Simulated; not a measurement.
## GaP: single-point calculation

GaP (I-4m2, 2 atoms in the cell), computed with DFT, PBE, all-electron LAPW, scalar-relativistic, no spin polarisation.

The structure derives from an entry of the Crystallography Open Database. It belongs to a series of runs on one base structure; here: z stretched by -1 % at fixed volume. Figures and captions count atoms from 1; the log counts them from 0 in places.

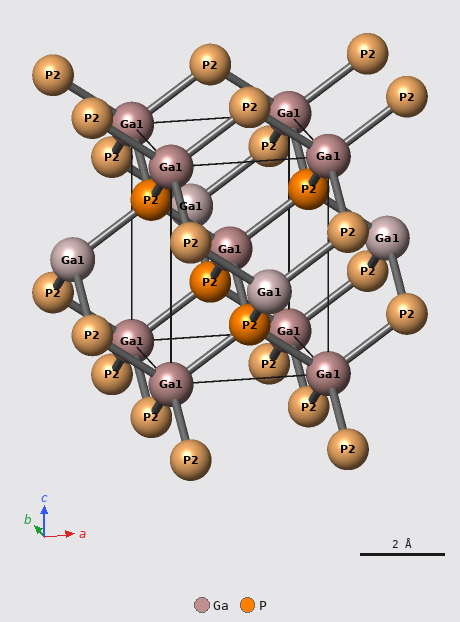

Figure 1. The structure as given in the input (ball-and-stick view of the cell 2 times as large as that of the calculation, set on its symmetry axes, seen slightly off an axis; neighbours outside the cell are drawn fainter; atoms are numbered from 1 in the order of the input). An atom can appear more than once, as a periodic image. Near neighbours in the periodic cell (some may lie outside the picture): Ga has 4 P at 2.36 Å; P has 4 Ga at 2.36 Å.

Input file:
```yaml
crystal:
  lattice:
    - [0.0, 2.7389793062, 2.6979975]
    - [2.7389793062, 0.0, 2.6979975]
    - [2.7389793062, 2.7389793062, 0.0]
  atoms:
    - { symbol: Ga, position: [0.0, 0.0, 0.0] }
    - { symbol: P, position: [0.75, 0.75, 0.75] }
kpoints:
  mp_grid: { grid: [10, 10, 10] }
scf:
  occupations: { method: fermi_dirac, width: 0.05 }
hamiltonian:
  xc: pbe
  pseudopotentials: { kind: all_electron, lapw: { basis_error: 0.0005 } }
output:
  forces: true
  stress: true
  eigenvalues: true
```

Launch command:
```bash
dft run input.yaml --threads 1 --pin off --max-ram 2048MiB --backend cpu --events-out ev --progress --plain --runs-dir out
```

What the program printed:
```
LAPW: plane waves up to 8.917 Å⁻¹, error target 5.0e-4 eV per atom; small_component_spin mean_spin; P in spheres of 1.065 Å, 13 of its electrons in bands, Dirac shells []; Ga in spheres of 1.295 Å, 21 of its electrons in bands, Dirac shells [] (how accurate: hamiltonian.pseudopotentials.lapw.basis_error, Limitations)
Engine: dft, x86_64-unknown-linux-gnu
Pseudopotentials: kind: all_electron
Pseudopotential: Ga, LAPW, valence charge 21, lapw/all_electron/scalar/gaussian/Ga, Koelling and Harmon's equation, gaussian nucleus
Pseudopotential: P, LAPW, valence charge 13, lapw/all_electron/scalar/gaussian/P, Koelling and Harmon's equation, gaussian nucleus
Functional definition: PBE
  parameter kappa = 0.804
  parameter beta = 0.06672455060314922
  exchange = pbe_x(kappa = kappa, mu = beta*pi^2/3)
  correlation = pbe_c(beta = beta)
Crystal: 2 atoms, lattice volume = 40.481 Å³
Basis set: ecut = 302.9476797848078 eV, 515 PW (Γ), exchange–correlation at level 2
Bands: 21, of which v1, the nominal top of the filled ones, is band 17 counted from 1 (16 counted from 0)
Symmetry: 8 space group operations
Space group: I-4m2 (ITA 119), of the structure as read, at distance tolerance 3.4e-5 Å
k-points: 102 of 1000 (time reversal used)
Non-local potential: Ga, projectors of the file, none
Non-local potential: P, projectors of the file, none
Initial density: superposition of atomic densities (chi_scale 0.1, normalization cell, long waves kept (reshape's long-wave potential 0.00 eV rms))
Initial wavefunctions: plane waves of lowest kinetic energy (no species holds an atomic orbital)
Functional: x = pbe(κ = 0.804, μ = 0.2195149727645171), c = pbe(β = 0.06672455060314922)
iter 1 solved again at ethr=2.47e-3 eV; its pass at ethr=1.00e-1 eV (dr2=8.41e-1 eV) is discarded
SCF iter   1: F=—  HF=-62209.940071 eV  |F-HF|=—  |Δ(HF+E_count)|=         —  Δρ=3.88e-2  dr2=8.42e-1  ethr=2.47e-3  ⟨swp⟩=2.0  Hψ=14660  notcnv=0
preconditioner: auto → none  [insulator: Δε(μ)=1.914 eV  Ē_g=15.008 eV  σ=0.050 eV  W_gap=1.00  n_scr=14 (ndim 8)  ℏωp=24.8 eV  f_vac=0.017  D(μ)=0.00/eV (n_scr^D=0)  ε∞_Penn≈3.7]
iter 2 solved again at ethr=2.34e-4 eV; its pass at ethr=2.47e-3 eV (dr2=7.97e-2 eV) is discarded
SCF iter   2: F=—  HF=-62209.699335 eV  |F-HF|=—  |Δ(HF+E_count)|=   2.41e-1  Δρ=1.53e-2  dr2=7.96e-2  ethr=2.34e-4  ⟨swp⟩=2.0  Hψ=11055  notcnv=0
SCF iter   3: F=—  HF=-62209.677730 eV  |F-HF|=—  |Δ(HF+E_count)|=   2.16e-2  Δρ=7.01e-3  dr2=1.57e-2  ethr=2.34e-4  ⟨swp⟩=2.0  Hψ=6277  notcnv=0
SCF iter   4: F=—  HF=-62209.674541 eV  |F-HF|=—  |Δ(HF+E_count)|=         —  Δρ=1.98e-3  dr2=1.48e-3  ethr=4.61e-5  ⟨swp⟩=2.0  Hψ=5917  notcnv=0
the basis was enlarged: its passes take 273.9 KiB over the memory plan, 1 of 1 planned eigensolver slots
SCF iter   5: F=—  HF=-62209.673884 eV  |F-HF|=—  |Δ(HF+E_count)|=   6.57e-4  Δρ=3.02e-4  dr2=2.44e-5  ethr=4.37e-6  ⟨swp⟩=2.0  Hψ=5904  notcnv=0
SCF iter   6: F=—  HF=-62209.673925 eV  |F-HF|=—  |Δ(HF+E_count)|=   4.15e-5  Δρ=4.68e-5  dr2=5.96e-7  ethr=7.18e-8  ⟨swp⟩=3.0  Hψ=6278  notcnv=0
SCF iter   7: F=-62209.673927 eV  HF=-62209.673927 eV  |F-HF|=1.16e-8  |Δ(HF+E_count)|=   1.48e-6  Δρ=4.42e-6  dr2=9.84e-9  ethr=1.75e-9  ⟨swp⟩=3.0  Hψ=6278  notcnv=0
SCF 1 converged in 7 iterations: F = -62209.673927 eV  dr2 = 9.84e-9
```

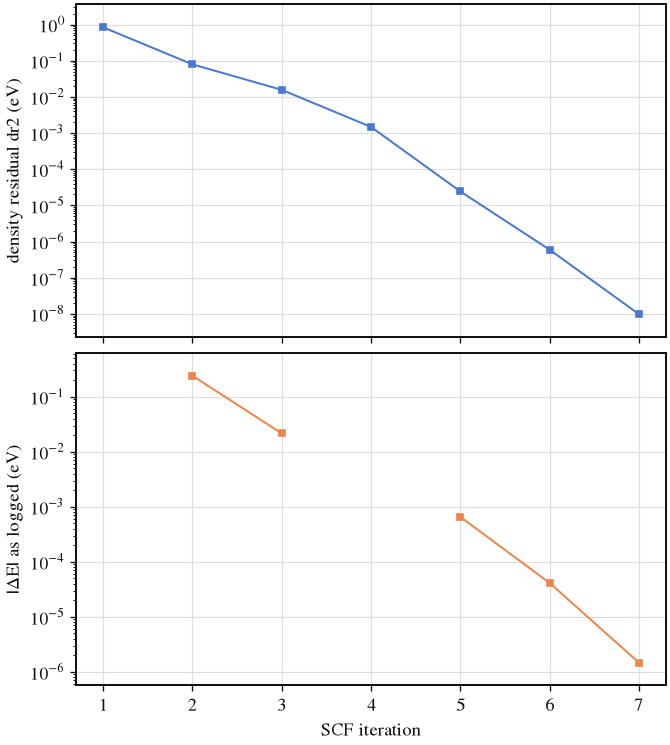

Figure 2. Convergence of the self-consistent field: density residual dr2 and size of the energy change against the SCF iteration. The residual falls at every step.

```
SCF converged after 7 iterations
Free energy (F): -62209.673927 eV
Harris-Foulkes:  -62209.673927 eV  (|F-HF|=1.16e-8)
Internal energy: -62209.673927 eV  (E = F + TS)
E sigma→0 (E₀):  -62209.673927 eV
Fermi energy:    9.302815 eV
--- Per-component energies (eV) ---
  E_band       = -1791.559670
  E_kinetic    = 63284.587878
  E_xc         = -2691.894734
  E_electrostatic = -122802.367071  (all electrons and nuclei)
  E_smearing   = -0.000000  (= −TS)
  E_closure    = 0.000000  (closes the sum)
  E_atoms      = -62200.568823  (free atoms, spherical and without spin; not in F)
  Σ components = -62209.673927   (vs F -62209.673927, Δ=0.00e0)
  Basis errors (estimates in eV, not in F): energy 2.3e-4 per atom: plane waves 2.1e-4 (1.2e-4 summed), levels above the bands 7.1e-60, relativity 1.1e-8, radial functions 2.3e-5, core shells 9.8e-12; eigenvalues (radial functions only) 6.1e-7; not estimated: angular momenta, meshes, grids; target (lapw.basis_error) 5.0e-4; muffin-tin radii P 1.065 Å, Ga 1.295 Å
--- Forces (eV/Å), atoms counted from 1 ---
  atom   1  Ga     0.00000000     0.00000000     0.00000000
  atom   2  P     -0.00000000     0.00000000     0.00000000
  max |Σ_I F_I| component: 3.47e-18 eV/Å
--- Stress (GPa, compression-positive) ---
        2.120466       0.000000      -0.000000
        0.000000       2.120466       0.000000
       -0.000000       0.000000       3.195363
  P = ⅓ Tr σ = 2.4788 GPa (24.788 kbar)
--- Band table (eV; the first three rows and the last of 102) ---
  k-point 0: bands = ["-159.2182", "-134.8002", "-109.6936", "-109.6936", "-109.6922", "-85.5347", "-85.5300", "-85.5300", "-5.9973", "-5.9973", "-5.9930", "-5.8979", "-5.8960", "-3.9632", "8.5003", "8.5003", "8.5831", "10.3571", "12.3974", "12.4298", "12.4298"]
  k-point 1: bands = ["-159.2182", "-134.8002", "-109.6936", "-109.6936", "-109.6922", "-85.5347", "-85.5300", "-85.5300", "-6.0053", "-5.9941", "-5.9911", "-5.8980", "-5.8959", "-3.8329", "7.3441", "8.3419", "8.4066", "10.9269", "12.6336", "12.6642", "12.7558"]
  k-point 2: bands = ["-159.2182", "-134.8002", "-109.6936", "-109.6936", "-109.6922", "-85.5347", "-85.5300", "-85.5300", "-6.0276", "-5.9866", "-5.9838", "-5.8978", "-5.8951", "-3.4553", "5.5375", "7.9979", "8.0811", "10.8543", "13.1067", "13.1163", "14.0724"]
  k-point 101: bands = ["-159.2182", "-134.8002", "-109.6936", "-109.6936", "-109.6922", "-85.5348", "-85.5300", "-85.5300", "-6.1151", "-5.9356", "-5.9306", "-5.9306", "-5.8729", "-0.9526", "1.8439", "5.7781", "5.7781", "10.1170", "10.2596", "19.1041", "19.1041"]
```

Results in brief:

| quantity | value |
| --- | --- |
| outcome | converged |
| space group (tolerance 0.01 Å) | I-4m2 (119) |
| electrons in bands (core shells apart) | 34 |
| free energy | −62209.6739 eV |
| Fermi energy | 9.303 eV |
| pressure | 2.48 GPa |
| largest force (length of the vector) | under 0.001 eV/Å |
| hardware | 1 thread of Intel Xeon @ 2.50GHz (Skylake/Cascade Lake), 32 GiB of memory available, shared host |
| wall time | 35 s |
| peak memory | 0.45 GiB |
